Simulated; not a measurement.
In doubt: one-shot GW on d or f shells is unsure, so the values of those runs are not to be relied on.

A series of runs on LuBi2O4Cl (P4/mmm).

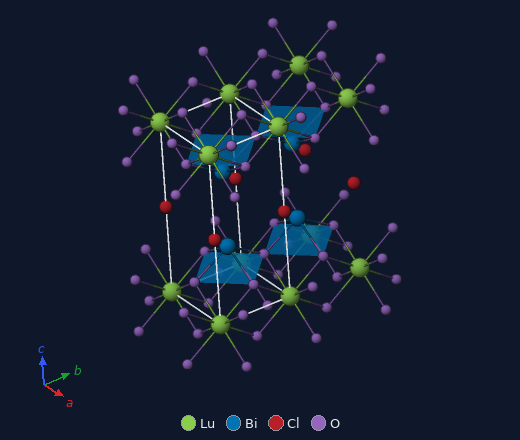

The structure (lutetium green, bismuth blue, chlorine red, oxygen purple). 1×2×1 cells are drawn. Some periodic images of atoms are drawn too.

```xyz
8
Lattice="3.8232 0.0000 0.0000 0.0000 3.8232 0.0000 0.0000 0.0000 8.8560" Properties=species:S:1:pos:R:3 pbc="T T T"
Lu    0.0000    0.0000    0.0000
Bi    1.9116    1.9116    6.3701
Bi    1.9116    1.9116    2.4859
Cl    0.0000    0.0000    4.4280
O     1.9116    0.0000    7.5099
O     0.0000    1.9116    7.5099
O     1.9116    0.0000    1.3461
O     0.0000    1.9116    1.3461
```

The cell and positions come from the Crystallography Open Database and are kept as given unless a step says otherwise. Spin-orbit coupling is left out unless a run names it.

G0W0 on r2SCAN, 6×6×2 mesh, hard PAW files, bands and screening cutoff raised together. Program: an electronic-structure code.

```tsv
run	1000 / bands	G0W0 gap (eV)
2228 bands, 380 eV	0.4488	2.780
1355 bands, 270 eV	0.738	2.711
390 bands, 110 eV	2.564	2.517
```

Q: Fit the values against 1000 / bands by a straight line and predict the withheld run, 820 bands, 190 eV (1000 / bands = 1.22). How good is the prediction?

Least squares: the means are x = 1.25 and y = 2.669 eV; Σ(x − x̄)(y − ȳ) = -0.3096 and Σ(x − x̄)² = 2.631, so the slope is -0.1177.

G0W0: 2.816 −0.1177 x eV, with an r.m.s. residual of 0.014 eV. It predicts 2.673 eV; the run gave 2.637 eV, a miss of −0.036 eV, 14 % of the range of the series.

With all rows in place the slope between neighbours lies between -0.2387 and -0.08939, so the series is no line and its intercept is not to be trusted; the two rows nearest to it give 2.887 eV.

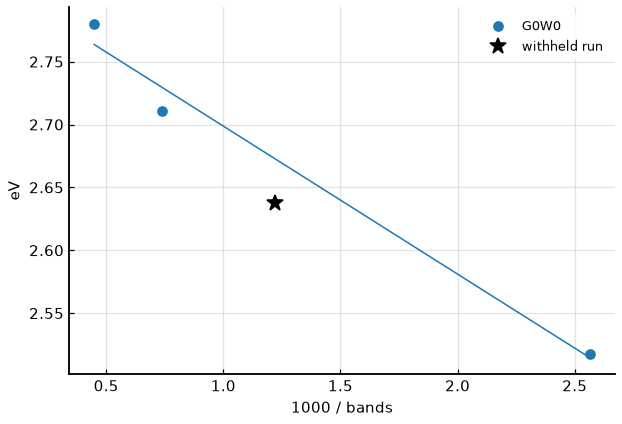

The fit and the withheld run.

Limits: not at the basis limit; no spin-orbit coupling.

[Paths, hosts, dates, memory and timing lines, banners, echoed tables and standing remarks are left out of the program output.]

Measured cost of this study's runs, whether or not they are used above (G0W0, r2SCAN, LuBi2ClO4, 8 atoms, k-mesh 6×6×2, cutoff 1050 eV, contour deformation), all on 1 × NVIDIA H100 80GB HBM3 (shared by up to 3 runs) with 4 threads of AMD EPYC 7R13 (Zen 3), shared host:

| empty bands | screening cutoff | wall time |
| --- | --- | --- |
| 339 | 110 eV | 1.7 min |
| 769 | 190 eV | 3.4 min |
| 1304 | 270 eV | 4.3 min |
| 2177 | 380 eV | 9.5 min |

[Logs are printed without paths, hosts, clocks, repeated set-up lines and the standing remarks that a program may print on its own settings, such as how far it seeks lower states.]

[Runs of the session that timed out or met a known fault of the program may be left out.]

[Cells called generated may have been cut or substituted from an entry of the Crystallography Open Database or the Materials Project.]

[Hosts, paths, dates, database ids (printed as entryN), source tags and the programs' standing remarks are cut or masked in the printed files.]
